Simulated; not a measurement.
# Charge state +2 of Sn_Mg in MgO (Fm-3m)

One charge state (+2) of a substitutional impurity in MgO (Fm-3m), run in a cell of 54 host atoms with 1 Mg taken out and 1 Sn put in.

Method: plane-wave PAW DFT, r2SCAN; relaxation and single points of a defect supercell at fixed charge in a uniform background.

## Step 1: Set-up

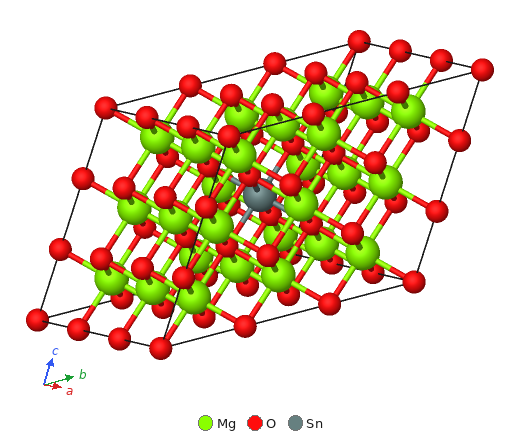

The cell as given, slightly off an axis (magnesium green, oxygen red, tin teal). Bonds to atoms that aren't drawn are left out. Some periodic images of atoms are drawn too.

The cell holds 54 atoms: 26 Mg, 27 O and 1 Sn. Cell: a = 8.925 Å, b = 8.925 Å, c = 8.925 Å, α = 60.0°, β = 60.0°, γ = 60.0°. It derives from MgO (space group Fm-3m). Nearest the centre at fractional (0.667, 0.667, 0.333): Sn51 at 0.00 Å, O28 at 2.10 Å, O44 at 2.10 Å, O32 at 2.10 Å, O34 at 2.10 Å, O46 at 2.10 Å, O50 at 2.10 Å, Mg9 at 2.98 Å. The cell carries charge +2.

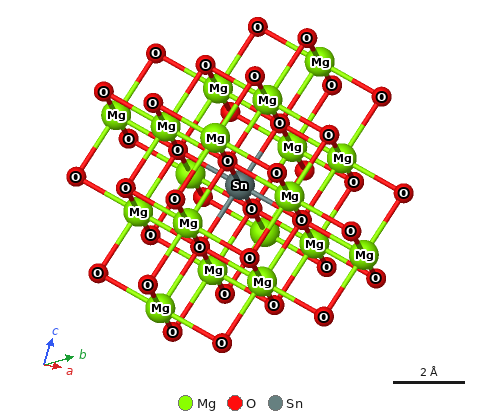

The atoms within 5 Å of the centre.

The host's dielectric constants go in as inputs: 3.24 for the electrons alone, 10.37 with the ions, from a response run on this crystal (DFPT, PBEsol) at that run's own cell.

The cell's shortest repeat is 8.9 Å.

## Step 2: Relaxation, r2SCAN

Each atom starts 0.05 Å or so off its site in a random direction: a symmetric start keeps its symmetry, and would miss off-centre moves and Jahn–Teller distortions. Forces are taken at one point at (¼, ¼, ¼). The cell holds 2 electrons fewer than the neutral one, with a uniform background that keeps it neutral on the whole.

The input, qp2.relax/input.yaml:

```yaml
crystal:
  lattice:
    - [0.0, 6.31124291, 6.31124291]
    - [6.31124291, 0.0, 6.31124291]
    - [6.31124291, 6.31124291, 0.0]
  atoms:
    - { symbol: Mg, position: [0.0, 0.0, 0.0] }
    - { symbol: O, position: [0.16666667, 0.16666667, 0.16666667] }
    - { symbol: Mg, position: [0.0, 0.0, 0.33333333] }
    - { symbol: O, position: [0.16666667, 0.16666667, 0.5] }
    - { symbol: Mg, position: [0.0, 0.0, 0.66666667] }
    - { symbol: O, position: [0.16666667, 0.16666667, 0.83333333] }
    - { symbol: Mg, position: [0.0, 0.33333333, 0.0] }
    - { symbol: O, position: [0.16666667, 0.5, 0.16666667] }
    - { symbol: Mg, position: [0.0, 0.33333333, 0.33333333] }
    - { symbol: O, position: [0.16666667, 0.5, 0.5] }
    - { symbol: Mg, position: [0.0, 0.33333333, 0.66666667] }
    - { symbol: O, position: [0.16666667, 0.5, 0.83333333] }
    - { symbol: Mg, position: [0.0, 0.66666667, 0.0] }
    - { symbol: O, position: [0.16666667, 0.83333333, 0.16666667] }
    - { symbol: Mg, position: [0.0, 0.66666667, 0.33333333] }
    - { symbol: O, position: [0.16666667, 0.83333333, 0.5] }
    - { symbol: Mg, position: [0.0, 0.66666667, 0.66666667] }
    - { symbol: O, position: [0.16666667, 0.83333333, 0.83333333] }
    - { symbol: Mg, position: [0.33333333, 0.0, 0.0] }
    - { symbol: O, position: [0.5, 0.16666667, 0.16666667] }
    - { symbol: Mg, position: [0.33333333, 0.0, 0.33333333] }
    - { symbol: O, position: [0.5, 0.16666667, 0.5] }
    - { symbol: Mg, position: [0.33333333, 0.0, 0.66666667] }
    - { symbol: O, position: [0.5, 0.16666667, 0.83333333] }
    - { symbol: Mg, position: [0.33333333, 0.33333333, 0.0] }
    - { symbol: O, position: [0.5, 0.5, 0.16666667] }
    - { symbol: Mg, position: [0.33333333, 0.33333333, 0.33333333] }
    - { symbol: O, position: [0.5, 0.5, 0.5] }
    - { symbol: Mg, position: [0.33333333, 0.33333333, 0.66666667] }
    - { symbol: O, position: [0.5, 0.5, 0.83333333] }
    - { symbol: Mg, position: [0.33333333, 0.66666667, 0.0] }
    - { symbol: O, position: [0.5, 0.83333333, 0.16666667] }
    - { symbol: Mg, position: [0.33333333, 0.66666667, 0.33333333] }
    - { symbol: O, position: [0.5, 0.83333333, 0.5] }
    - { symbol: Mg, position: [0.33333333, 0.66666667, 0.66666667] }
    - { symbol: O, position: [0.5, 0.83333333, 0.83333333] }
    - { symbol: Mg, position: [0.66666667, 0.0, 0.0] }
    - { symbol: O, position: [0.83333333, 0.16666667, 0.16666667] }
    - { symbol: Mg, position: [0.66666667, 0.0, 0.33333333] }
    - { symbol: O, position: [0.83333333, 0.16666667, 0.5] }
    - { symbol: Mg, position: [0.66666667, 0.0, 0.66666667] }
    - { symbol: O, position: [0.83333333, 0.16666667, 0.83333333] }
    - { symbol: Mg, position: [0.66666667, 0.33333333, 0.0] }
    - { symbol: O, position: [0.83333333, 0.5, 0.16666667] }
    - { symbol: Mg, position: [0.66666667, 0.33333333, 0.33333333] }
    - { symbol: O, position: [0.83333333, 0.5, 0.5] }
    - { symbol: Mg, position: [0.66666667, 0.33333333, 0.66666667] }
    - { symbol: O, position: [0.83333333, 0.5, 0.83333333] }
    - { symbol: Mg, position: [0.66666667, 0.66666667, 0.0] }
    - { symbol: O, position: [0.83333333, 0.83333333, 0.16666667] }
    - { symbol: Sn, position: [0.66666667, 0.66666667, 0.33333333] }
    - { symbol: O, position: [0.83333333, 0.83333333, 0.5] }
    - { symbol: Mg, position: [0.66666667, 0.66666667, 0.66666667] }
    - { symbol: O, position: [0.83333333, 0.83333333, 0.83333333] }
  host:
    repeats: [3, 3, 3]
    atoms:
      - { symbol: Mg, position: [0.0, 0.0, 0.0] }
      - { symbol: O, position: [0.5, 0.5, 0.5] }
total_charge: 2
basis:
  ecutwfc: 500
  xc_grid: 2
hamiltonian:
  xc: r2scan
  pseudopotentials: { kind: paw, paw: { folder: soft_1 } }
kpoints:
  mp_grid: { grid: [1, 1, 1], shift: [0.25, 0.25, 0.25] }
scf:
  occupations: { method: fixed }
  max_iter: 100
output:
  forces: true
  charged_corrections:
    epsilon: 3.24
    static_epsilon: 10.37
    defect_position: [0.666667, 0.666667, 0.333333]
relax:
  f_tol: 0.02
  max_steps: 80
  random_displacement: { amplitude: 0.05, seed: 3790 }
checkpoint:
  write: "../qp2.relax.run"
  compress: false
  write_wavefunctions: true
  write_every: 100000
```

The run is started by

```console
$ dft run input.yaml --threads 4 --pin off --max-ram 7536MiB --backend cpu --events-out ev --progress --plain --runs-dir out
```

Numbers of over 12 decimals in the logs are rounded to 6 here.

Log:

```text
[... repeated set-up lines and file paths are left out, and long positions are rounded to six places ...]
Engine: dft, aarch64-unknown-linux-gnu
Pseudopotentials: kind: paw
Pseudopotential: Mg, paw, valence charge 10, recommended cutoff 500 eV (meta_gga), soft_1/Mg.paw
Pseudopotential: O, paw, valence charge 6, recommended cutoff 500 eV (meta_gga), soft_1/O.paw
Pseudopotential: Sn, paw, valence charge 14, recommended cutoff 500 eV (meta_gga), soft_1/Sn.paw
Functional definition: r2SCAN
  parameter k0 = 0.174
  parameter k1 = 0.065
  parameter a1 = 4.9479
  exchange = r2scan_x(k0 = k0, k1 = k1, a1 = a1)
  correlation = r2scan_c
Crystal: 54 atoms, lattice volume = 502.776 Å³
Basis set: ecut = 500 eV, 12675 PW (Γ), exchange–correlation on 144×144×144 points (8 copies of the dense FFT grid, shifted against one another)
Bands: 271, of which v1, the nominal top of the filled ones, is band 217 counted from 1 (216 counted from 0)
Symmetry: 1 space group operations
k-points: 1
Non-local potential: Mg, projectors of the file, l = 0: 3, l = 1: 2, l = 2: 1
Non-local potential: O, projectors of the file, l = 0: 2, l = 1: 2, l = 2: 1
Non-local potential: Sn, projectors of the file, l = 0: 2, l = 1: 2, l = 2: 2, l = 3: 1
PAW form: soft (Blöchl's): semilocal exchange-correlation on the pseudo side does not see the compensation charge
PAW frozen core: Mg, regenerated for the run's functional (the file was generated under x = pbe(κ = 0.804, μ = 0.219515), c = pbe(β = 0.066725))
PAW frozen core: O, regenerated for the run's functional (the file was generated under x = pbe(κ = 0.804, μ = 0.219515), c = pbe(β = 0.066725))
PAW frozen core: Sn, regenerated for the run's functional (the file was generated under x = pbe(κ = 0.804, μ = 0.219515), c = pbe(β = 0.066725))
PAW one-centre angular grid: Mg, 302 points (default); XC on 224 Gauss nodes
PAW one-centre angular grid: O, 302 points (default); XC on 160 Gauss nodes
PAW one-centre angular grid: Sn, 590 points (default); XC on 160 Gauss nodes
Initial density: superposition of atomic densities (chi_scale 0.1, normalization cell, long waves kept (reshape's long-wave potential 0.07 eV rms))
Initial wavefunctions: pseudopotential atomic-orbital guess
Functional: x = r2scan, c = r2scan; τ floored in thin density (d = 2e-4 eV/Å³)
SCF iter   1: F=—  HF=-71573.375668 eV  |F-HF|=—  |Δ(HF+E_count)|=         —  Δρ=9.11e-2  dr2=2.75e1  dr2_τ=2.02e0  ethr=3.10e-3  ⟨swp⟩=5.0  Hψ=779  notcnv=0  defer=52
preconditioner: auto → Resta (q_TF=auto, 2.662 Å⁻¹)  ε∞=3.0  [insulator: Δε(μ)=4.884 eV  Ē_g=17.654 eV  n_scr=168 (ndim 8)  ℏωp=24.9 eV  f_vac=0.000  ε∞_Penn≈3.0]
SCF iter   2: F=—  HF=-71577.380702 eV  |F-HF|=—  |Δ(HF+E_count)|=    4.01e0  Δρ=4.57e-2  dr2=7.46e0  dr2_τ=3.04e-1  ethr=3.10e-3  ⟨swp⟩=2.0  Hψ=486  notcnv=0  defer=49
SCF iter   3: F=—  HF=-71580.906635 eV  |F-HF|=—  |Δ(HF+E_count)|=    3.53e0  Δρ=9.63e-3  dr2=3.90e-1  dr2_τ=2.78e-2  ethr=1.72e-3  ⟨swp⟩=2.0  Hψ=471  notcnv=0  defer=52
SCF iter   4: F=—  HF=-71581.115890 eV  |F-HF|=—  |Δ(HF+E_count)|=   2.09e-1  Δρ=4.44e-3  dr2=6.41e-2  dr2_τ=9.80e-3  ethr=8.99e-5  ⟨swp⟩=3.0  Hψ=401  notcnv=0  defer=52
SCF iter   5: F=—  HF=-71581.108272 eV  |F-HF|=—  |Δ(HF+E_count)|=   7.62e-3  Δρ=1.00e-3  dr2=3.05e-3  dr2_τ=2.25e-4  ethr=1.48e-5  ⟨swp⟩=3.0  Hψ=339  notcnv=0  defer=52
SCF iter   6: F=—  HF=-71581.111877 eV  |F-HF|=—  |Δ(HF+E_count)|=   3.60e-3  Δρ=2.50e-4  dr2=2.21e-4  dr2_τ=2.76e-5  ethr=7.03e-7  ⟨swp⟩=2.0  Hψ=332  notcnv=0  defer=52
SCF iter   7: F=—  HF=-71581.111875 eV  |F-HF|=—  |Δ(HF+E_count)|=   1.59e-6  Δρ=7.91e-5  dr2=1.96e-5  dr2_τ=3.09e-6  ethr=5.08e-8  ⟨swp⟩=2.0  Hψ=335  notcnv=0  defer=52
SCF iter   8: F=-71581.111880 eV  HF=-71581.111880 eV  |F-HF|=7.08e-7  |Δ(HF+E_count)|=   4.51e-6  Δρ=1.79e-5  dr2=7.32e-7  dr2_τ=1.26e-7  ethr=2.30e-9  ⟨swp⟩=4.0  Hψ=785  notcnv=0
SCF 1 converged in 8 iterations: F = -71581.111880 eV  dr2 = 7.32e-7
  greatest PAW one-centre occupation: 1.000 electrons in one spin orbital (limit 2), on the Mg atom at site 12 (counted from 0), in its partial waves of l = 0
relax step   1: F+E_penalty+E_count = -71581.11188032 eV  Δ(F+E_penalty+E_count) = +0.000e0 eV  max|allowed force component| = 2.256e0 eV/Å  Δτ_max = 0.0000 Å  (8 SCF iters, dr2 threshold 1.00e-5 eV, accepted)
[... the SCF cycles and remarks between the steps are left out from here to the last step ...]
relax step   2: F+E_penalty+E_count = -71582.75458810 eV  Δ(F+E_penalty+E_count) = -1.643e0 eV  max|allowed force component| = 8.927e-1 eV/Å  Δτ_max = 0.0889 Å  (6 SCF iters, dr2 threshold 1.00e-4 eV, accepted)
relax step   3: F+E_penalty+E_count = -71583.17479289 eV  Δ(F+E_penalty+E_count) = -4.202e-1 eV  max|allowed force component| = 4.020e-2 eV/Å  Δτ_max = 0.0576 Å  (6 SCF iters, dr2 threshold 4.98e-5 eV, accepted)
relax step   4: F+E_penalty+E_count = -71583.17479904 eV  Δ(F+E_penalty+E_count) = -6.151e-6 eV  max|allowed force component| = 3.973e-2 eV/Å  Δτ_max = 0.0000 Å  (4 SCF iters, accepted)
relax step   5: F+E_penalty+E_count = -71583.17227252 eV  Δ(F+E_penalty+E_count) = +2.527e-3 eV  max|allowed force component| = 9.655e-2 eV/Å  Δτ_max = 0.0128 Å  (6 SCF iters, rejected (line search))
SCF iter   1: F=—  HF=-71583.175564 eV  |F-HF|=—  |Δ(HF+E_count)|=         —  Δρ=4.73e-4  dr2=9.15e-4  dr2_τ=1.78e-2  ethr=2.48e-6  ⟨swp⟩=5.0  Hψ=489  notcnv=0  defer=52
SCF iter   2: F=—  HF=-71583.175174 eV  |F-HF|=—  |Δ(HF+E_count)|=   3.90e-4  Δρ=2.61e-4  dr2=3.01e-4  dr2_τ=1.78e-5  ethr=2.11e-7  ⟨swp⟩=2.0  Hψ=405  notcnv=0  defer=52
SCF iter   3: F=—  HF=-71583.175170 eV  |F-HF|=—  |Δ(HF+E_count)|=   4.03e-6  Δρ=1.00e-4  dr2=3.12e-5  dr2_τ=6.90e-6  ethr=6.93e-8  ⟨swp⟩=2.0  Hψ=414  notcnv=0  defer=50
SCF iter   4: F=—  HF=-71583.175736 eV  |F-HF|=—  |Δ(HF+E_count)|=   5.65e-4  Δρ=3.24e-5  dr2=2.65e-6  dr2_τ=3.34e-7  ethr=7.19e-9  ⟨swp⟩=2.0  Hψ=326  notcnv=0  defer=48
SCF iter   5: F=—  HF=-71583.175737 eV  |F-HF|=—  |Δ(HF+E_count)|=   1.18e-6  Δρ=1.28e-5  dr2=4.74e-7  dr2_τ=4.78e-8  ethr=6.10e-10  ⟨swp⟩=2.0  Hψ=327  notcnv=0  defer=48
SCF iter   6: F=-71583.175737 eV  HF=-71583.175737 eV  |F-HF|=6.87e-9  |Δ(HF+E_count)|=   2.24e-7  Δρ=2.37e-6  dr2=1.79e-8  dr2_τ=2.29e-9  ethr=2.30e-11  ⟨swp⟩=4.0  Hψ=822  notcnv=0
SCF 6 converged in 6 iterations: F = -71583.175737 eV  dr2 = 1.79e-8
relax step   6: F+E_penalty+E_count = -71583.17573697 eV  Δ(F+E_penalty+E_count) = -9.379e-4 eV  max|allowed force component| = 7.673e-3 eV/Å  Δτ_max = 0.0038 Å  (6 SCF iters, accepted)
NSCF: frozen V_eff on 1 k-points
the band table was solved once a step of the walk had ended and its energy, with any forces and stress, was formed, with the checks that follow a solve (1143 applications of the Hamiltonian). They found nothing against the state; [...]
iter 1 solved again at ethr=4.11e-12 eV; its pass at ethr=3.10e-3 eV (dr2=1.78e-8 eV) is discarded
SCF iter   1: F=—  HF=-71583.175737 eV  |F-HF|=—  |Δ(HF+E_count)|=         —  Δρ=2.37e-6  dr2=1.79e-8  dr2_τ=2.29e-9  ethr=4.11e-12  ⟨swp⟩=1.0  Hψ=753  notcnv=0
SCF iter   2: F=-71583.175737 eV  HF=-71583.175737 eV  |F-HF|=1.46e-9  |Δ(HF+E_count)|=  4.22e-10  Δρ=7.85e-7  dr2=1.66e-9  dr2_τ=5.19e-10  ethr=4.11e-12  ⟨swp⟩=3.0  Hψ=594  notcnv=0
SCF 7 converged in 2 iterations: F = -71583.175737 eV  dr2 = 1.66e-9
NSCF: frozen V_eff on 1 k-points
the band table was solved once a step of the walk had ended and its energy, with any forces and stress, was formed, with the checks that follow a solve (789 applications of the Hamiltonian). They found nothing against the state; [...]
SCF converged after 2 iterations
Free energy (F): -71583.175737 eV
Harris-Foulkes:  -71583.175737 eV  (|F-HF|=1.46e-9)
Internal energy: -71583.175737 eV  (E = F + TS)
E sigma→0 (E₀):  -71583.175737 eV
Fermi energy:    8.042561 eV
--- Per-component energies (eV) ---
  E_band       = -8070.264212
  E_kinetic    = 6682.295236
  E_local      = -44850.335591  (includes V_loc(G=0)·N_el)
  E_nonlocal   = 6607.724527
  E_hartree    = 15087.156077
  E_xc         = -2736.410341
  E_vxc        = -3860.216862  (∫ρ·V_xc dr)
  E_paw        = -16765.515557  (= ΣΔE_a)
  E_vpaw       = -3070.155744  (= ΣTr[D̂ρ^β])
  E_aug_tail   = 0.007949  (compensation charges beyond the density's cutoff)
  E_vtau       = 246.104244  (kinetic-family band-sum trace: ∫τ·v_τ [+ j·A + Jᵃ·Aᵃ] dr)
  E_ewald      = -35607.289538
  E_core_change = -0.808499  (= ΣΔE_core)
  E_smearing   = -0.000000  (= −TS)
  E_closure    = -0.000000  (closes the sum)
  E_deformation_potential = 37.469954  (in the stress; not in F)
  Σ components = -71583.175737   (vs F -71583.175737, Δ=0.00e0)
--- Forces (eV/Å), atoms counted from 1 ---
  atom   1  Mg     0.00025221     0.00055437    -0.00457931
  atom   2  O     -0.00043808     0.00123760    -0.00251186
  [... 25 atoms left out ...]
  atom  28  O     -0.00003560     0.00193691     0.00400475
  [... 3 atoms left out ...]
  atom  32  O     -0.00028308     0.00373245    -0.00057221
  [... 1 atom left out ...]
  atom  34  O     -0.00062795     0.00188895     0.00113557
  atom  35  Mg    -0.00377951    -0.00109969     0.00104429
  [... 8 atoms left out ...]
  atom  44  O      0.00123396     0.00073503     0.00112198
  [... 1 atom left out ...]
  atom  46  O     -0.00091716     0.00074860     0.00085858
  atom  47  Mg     0.00114344    -0.00132235     0.00271900
  [... 2 atoms left out ...]
  atom  50  O     -0.00038753     0.00002432    -0.00084146
  atom  51  Sn     0.00128136    -0.00260573    -0.00073306
  [... 1 atom left out ...]
  atom  53  Mg     0.00075395    -0.00160331    -0.00225363
  [... 1 atom left out ...]
  max |Σ_I F_I| component: 1.57e-2 eV/Å
--- Charged-cell corrections in eV (Makov–Payne, q = +2.000 e, ε = 10.370) ---
  F (periodic)     = -71583.175737  (uncorrected; the corrections below are reported, never added to it)
  E_corr1          = +1.008752  (monopole, q²α_M/2εL)
  F Makov-Payne    = -71582.166985  (F + E_corr1; no measured alignment; for a localised charge, not one spread in a band: unchecked)
  no potential alignment in this run, which stands beside a crystal: run the host's input off dft write-host-input, and read the two finished runs by dft place-levels (neither reads a slab, a wire or a sheet, whose cell leaves a vacuum)
--- Band table (eV) ---
  k-point 0: bands = ["-66.7775", "-66.7759", "-66.7758", "-66.7745", [... 263 left out ...] "21.5284", "21.5286", "21.7252", "21.7635"]
--- Relaxed structure (6 steps of the walk, 5 accepted, 0 SCFs on fresh bases) ---
  F+E_penalty+E_count = -71583.17573697 eV   max|allowed force component| = 7.673e-3 eV/Å
  atoms:
    - { symbol: Mg, position: [0.003399, 0.002250, -0.002448] }
    - { symbol: O, position: [0.167527, 0.166409, 0.165905] }
    [... 25 atoms left out ...]
    - { symbol: O, position: [0.504013, 0.502932, 0.496543] }
    [... 3 atoms left out ...]
    - { symbol: O, position: [0.504039, 0.829511, 0.169961] }
    [... 1 atom left out ...]
    - { symbol: O, position: [0.504369, 0.829846, 0.496890] }
    - { symbol: Mg, position: [0.326757, 0.666383, 0.674269] }
    [... 8 atoms left out ...]
    - { symbol: O, position: [0.830605, 0.502927, 0.169974] }
    [... 1 atom left out ...]
    - { symbol: O, position: [0.830929, 0.503302, 0.496894] }
    - { symbol: Mg, position: [0.667517, 0.325582, 0.674213] }
    [... 2 atoms left out ...]
    - { symbol: O, position: [0.830961, 0.829851, 0.170333] }
    - { symbol: Sn, position: [0.667505, 0.666388, 0.333425] }
    [... 1 atom left out ...]
    - { symbol: Mg, position: [0.667641, 0.666484, 0.674156] }
    [... 1 atom left out ...]
```

It took 80 s on 4 threads of Arm Neoverse V1, shared host; peak memory 1.5 GiB; 5 min of CPU time.

Relaxation path:

| step | energy less that of the first step (eV) | largest force component (eV/Å) |
| --- | --- | --- |
| 1 | 0.0000 | 2.2558 |
| 2 | -1.6427 | 0.8927 |
| 3 | -2.0629 | 0.0402 |
| 4 | -2.0629 | 0.0397 |
| 5 | -2.0604 | 0.0965 |
| 6 | -2.0639 | 0.0077 |

Relaxation step 5 was tried and not accepted.

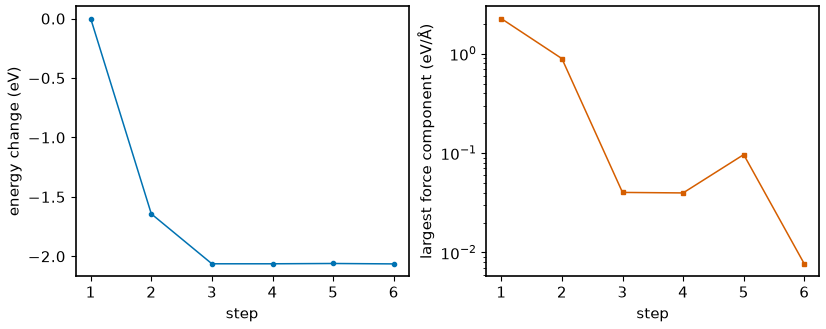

Energy and largest force along the relaxation.

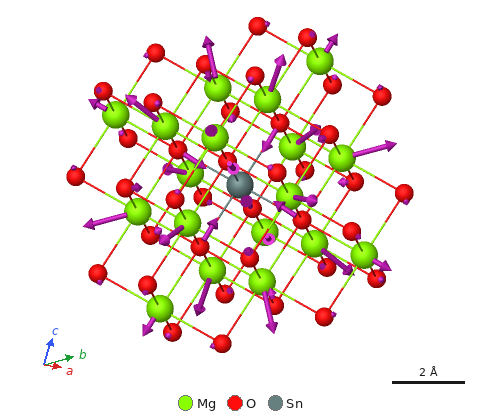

Displacements in the relaxation from the typed sites near the centre, exaggerated, the mean shift taken out; the longest in the cell stands for 0.07 Å.

The atoms that moved most (Å, from the sites as typed, ahead of the random displacement, the mean shift of all atoms taken out):

| atom | dx | dy | dz | length |
| --- | --- | --- | --- | --- |
| Mg49 | -0.048 | -0.047 | -0.001 | 0.067 |
| Mg53 | 0.047 | 0.047 | 0.001 | 0.067 |
| Mg13 | -0.047 | 0.000 | 0.047 | 0.067 |
| Mg33 | -0.001 | -0.047 | -0.047 | 0.067 |
| Mg45 | -0.047 | -0.001 | -0.047 | 0.067 |
| Mg39 | 0.047 | 0.001 | 0.047 | 0.067 |
| Mg15 | 0.001 | 0.047 | 0.047 | 0.067 |
| Mg35 | 0.047 | 0.000 | -0.047 | 0.067 |

The largest force component ends at 0.0077 eV/Å, within the tolerance of 0.02 eV/Å. The energy fell by 2.06 eV, counted from the randomly displaced start.

Neighbours of Sn51 at the end:

| atom | distance (Å) |
| --- | --- |
| O46 | 2.063 |
| O44 | 2.063 |
| O50 | 2.063 |
| O34 | 2.063 |
| O32 | 2.063 |
| O28 | 2.063 |
| Mg21 | 3.042 |
| Mg37 | 3.042 |
| Mg35 | 3.042 |
| Mg47 | 3.042 |
| Mg33 | 3.042 |
| Mg9 | 3.042 |
| Mg45 | 3.042 |
| Mg49 | 3.042 |
| Mg15 | 3.042 |
| Mg13 | 3.042 |

(Continued in part 2 of 2.)

[Logs are printed without paths, hosts, clocks, repeated set-up lines and the standing remarks that a program may print on its own settings, such as how far it seeks lower states.]

[Hosts, paths, dates, database ids (printed as entryN), source tags and the programs' standing remarks are cut or masked in the printed files.]

[A defect's name tells the site on which it was built; relaxed atoms can leave that site.]

[For some hosts the program warned that the k-mesh of the response run may be too coarse for force constants and the static dielectric constant; such warnings are not shown here.]
